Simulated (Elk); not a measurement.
# W2C: convergence and level of theory in optics, part 2 of 2

Aim: to see which settings the spectrum of W2C depends on, and what each costs.

Elk 11.2.3 (patched build); DFT, LDA, all-electron APW+lo, Dirac cores, scalar-relativistic bands, independent-particle optical response without local fields.

So far. Step 5 (Functional PBE): The Drude plasma energy along the first axis stays at 6.36 eV, at 1.5 times the base run's time with the bands' step included (this step alone took 5.2 s, against 5 s). Step 7 (Functional TB-mBJ): The Drude plasma energy along the first axis stays at 6.36 eV, at 7.8 times the base run's time with the bands' step included (this step alone took 5.4 s, against 5 s).

### 8. Ground state with TB-mBJ and spin-orbit coupling

This step: DFT, mBJ, all-electron APW+lo, Dirac cores, scalar-relativistic bands with second-variational spin-orbit coupling, ground state (Elk 11.2.3 (patched build)).

File elk.in:

```
tasks
  1
  120

xctype
  100 208 12

metagga
  .true.

nempty
  9

lorbcnd
  .true.

rgkmax
  7.0

spinorb
  .true.

cmagz
  .true.

swidth
  0.0018375

maxscl
  100

epsengy
  1e-05

sppath
  './'

avec
  5.801545453427 0.000000000000 0.000000000000
  -2.900772726713 5.024285743878 0.000000000000
  0.000000000000 0.000000000000 8.840947613781

atoms
  2
  'W.in'
  2
  0.666666666667 0.333333333333 0.253669000000   0.000 0.000 0.000
  0.333333333333 0.666666666667 0.746331000000   0.000 0.000 0.000
  'C.in'
  1
  0.000000000000 0.000000000000 0.000000000000   0.000 0.000 0.000

ngridk
  12 12 6
```

Command:

```bash
OMP_NUM_THREADS=4 elk
```

Numbers of over 12 decimals in the logs are rounded to 6 here.

What it wrote:

```text
 (target) :    1.065640951     (   1000000.000    )
Absolute change in total energy (target)   :   0.5515167737E-02 (  0.1000000000E-04)

[... 12 loops left out ...]

┌──────────────────┐
│ Loop number : 15 │
└──────────────────┘

Energies :
 Fermi                       :     0.552730
 sum of occupied eigenvalues :     -19823.628725057
 electron kinetic            :      36489.218165518
 core electron kinetic       :      35206.964397329
 Coulomb                     :     -68202.989198197
[...]
total calculated charge     :    153.9972440
 total charge                :    154.0000000
 error                       :   0.2756020636E-02

Moments :
 interstitial                :  -0.3300621800E-21
 muffin-tins
  species : 1 (W)
   atom 1                    :   0.8226946894E-21
   atom 2                    :   0.8226946894E-21
  species : 2 (C)
   atom 1                    :   0.9582487519E-23
 total in muffin-tins        :   0.1654971866E-20
 total moment                :   0.1324909686E-20

Tran-Blaha '09 constant c :    1.179341928

┌──────────────────────────────┐
│ Self-consistent loop stopped │
└──────────────────────────────┘

Wrote STATE.OUT
[key lines of the parts left out:]
total energy                :     -31713.771424352
```

It took 18 min on 4 threads of Arm Neoverse V1, shared host; peak memory 1.2 GiB; 73 min of CPU time.

Read-outs, printed or worked out from the files:

```
DOS at the Fermi level : 1.182 states/eV/cell
total moment           : 1.32e-21 μB
```

### 9. Spin-orbit coupling, TB-mBJ

Spin-orbit coupling splits p, d and f bands, most on heavy atoms, and doubles the states to solve for.

This step: DFT, mBJ, all-electron APW+lo, Dirac cores, scalar-relativistic bands with second-variational spin-orbit coupling, independent-particle optical response without local fields (Elk 11.2.3 (patched build)).

Changes to elk.in since step 8:

```diff
@@ -1,4 +1,10 @@
 tasks
-  1
-  120
+  121
+
+optcomp
+  1 1
+  3 3
+
+intraband
+  .true.
 
@@ -26,9 +32,7 @@
 swidth
-  0.0018375
+  0.0055124
 
-maxscl
-  100
-
-epsengy
-  1e-05
+wplot
+  400 100 0
+  0.0 0.58799
```

Command:

```bash
OMP_NUM_THREADS=4 elk
```

What it wrote:

```text
┌─────────────────────────────────┐
│ Elk code version 11.2.3 started │
└─────────────────────────────────┘

Info(readinput): parameters set by metagga option
 lmaxi : 2
 gmaxvr :    16.00000000
 nrmtscf :    3.000000000
 msmgmt : 4
 epspot :    1000000.000
 epsengy :   0.1000000000E-05
 rminall :   0.1000000000E-04

┌────────────────────┐
│ Current task : 121 │
└────────────────────┘

Warning(chksvso): spin-orbit splittings by the second variation are low [figures from our tests cut]: local-orbitals by j (lorbdm 7 and 8, zora) mend levels alone
Info(checkmt): changed muffin-tin radius of species 1 (W) from   2.8000 to   2.4232
Info(checkmt): changed muffin-tin radius of species 2 (C) from   1.8000 to   1.5578

Warning(init1): few empty states an atom for a second variation :    9.000000000
 they are its basis, with spin, DFT+U, afieldc (12 by default), in Hartree-Fock and RDMFT; 30 and more for pressures

Info(dielectric):
 dielectric tensor written to EPSILON_ij.OUT
 optical conductivity written to SIGMA_ij.OUT
 plasma frequency written to PLASMA_ij.OUT
 for components
  i = 1, j = 1
  i = 3, j = 3

┌──────────────────┐
│ Elk code stopped │
└──────────────────┘
```

Run time: 19 s. Hardware: 4 threads; peak memory 0.05 GiB.

Read-outs, printed or worked out from the files:

| Property | Result |
| --- | --- |
| Drude plasma energy, first axis | 6.136 eV |

TB-mBJ gaps from this build of Elk lie 0.1 to 0.25 eV off published all-electron values in test cases.

The Im ε, E ∥ x has structure finer than the step of the table below, so its rows give means over 1 eV, whole bins alone (the curve runs from 0.32 to 16.0 eV). Peaks (eV: height): functional TB-mBJ 4.0: 19.1; spin-orbit coupling, TB-mBJ 4.0: 19.1.

The runs together, line E ∥ x. Table of Im ε, E ∥ x by photon energy; means over each step:

```
photon energy (eV)  functional TB-mBJ  spin-orbit coupling, TB-mBJ
                 1               59.0                         60.4
                 2               21.7                         21.6
                 3               14.6                         14.7
                 4               17.6                         17.9
                 5               13.9                         14.0
                 6               9.10                         9.09
                 7               6.65                         6.76
                 8               6.60                         6.65
                 9               6.29                         6.28
                10               5.70                         5.67
                11               3.80                         3.81
                12               3.35                         3.34
                13               3.72                         3.63
                14               2.95                         2.99
                15               2.70                         2.66
```

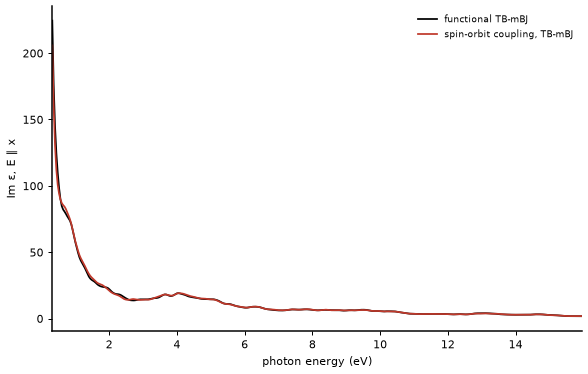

Im ε, E ∥ x against photon energy.

Against “functional TB-mBJ”: The Drude plasma energy along the first axis goes from 6.36 to 6.14 eV, at 4.3 times that run's time with the bands' step included (this step alone took 19 s, against 5.4 s).

### 10. Cost and result

Times include the step that made the bands; memory is that of the last step alone.

Times are for 4 threads of Arm Neoverse V1, shared host. The runs compared:

```
no.                          run  Drude plasma energy, first axis (eV)     time  memory (GiB)
  1        independent particles                                 6.359     34 s          0.03
  2               functional PBE                                 6.363     50 s          0.04
  3            functional TB-mBJ                                 6.359  4.4 min          0.05
  4  spin-orbit coupling, TB-mBJ                                 6.136   19 min          0.05
```

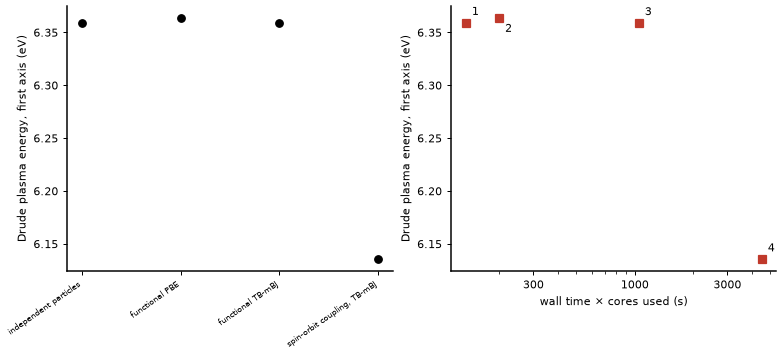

The series as plots; the last panel sets the first result against cost, with the runs numbered as in the table.

### 11. What came out

| Item | Value |
| --- | --- |
| Drude plasma energy, first axis | 6.36 eV |

**Reading.** The Drude plasma energy along the first axis moves most in “spin-orbit coupling, TB-mBJ, against functional TB-mBJ” (-4 %). It changes by under 1 % in “functional PBE” and “functional TB-mBJ”. Along x the bare Drude plasma energy is 6.4 eV; Re ε first rises through zero at 2.70 eV, far lower, because interband transitions screen the carriers. Im ε is 15 there, so the loss peak at that energy is weak. Across the runs of step 10 the Drude plasma energy, first axis runs from 6.14 eV (spin-orbit coupling, TB-mBJ) to 6.36 eV (functional PBE), while the wall time spans a factor of 34. The carriers' damping of 0.15 eV is typed, not computed; at 0.8 eV the carriers give 14 % of Im ε along the first axis; the rest comes from the sum over bands, which at low energy also holds close bands and the noise of the mesh. Spin-orbit coupling is left out of the base run although heavy atoms are present. In the base run the sum runs over mesh points 0.22 Å⁻¹ apart with no interpolation, so peaks are partly noise of the mesh, and the Drude plasma energy, a sum over the Fermi surface, isn't converged.

[Machine, clock and banner lines and Python warnings are left out of the logs.]

[Logs are printed without paths, hosts, clocks, repeated set-up lines and the standing remarks that a program may print on its own settings, such as how far it seeks lower states.]

[Hosts, paths, dates, database ids (printed as entryN), source tags and the programs' standing remarks are cut or masked in the printed files.]
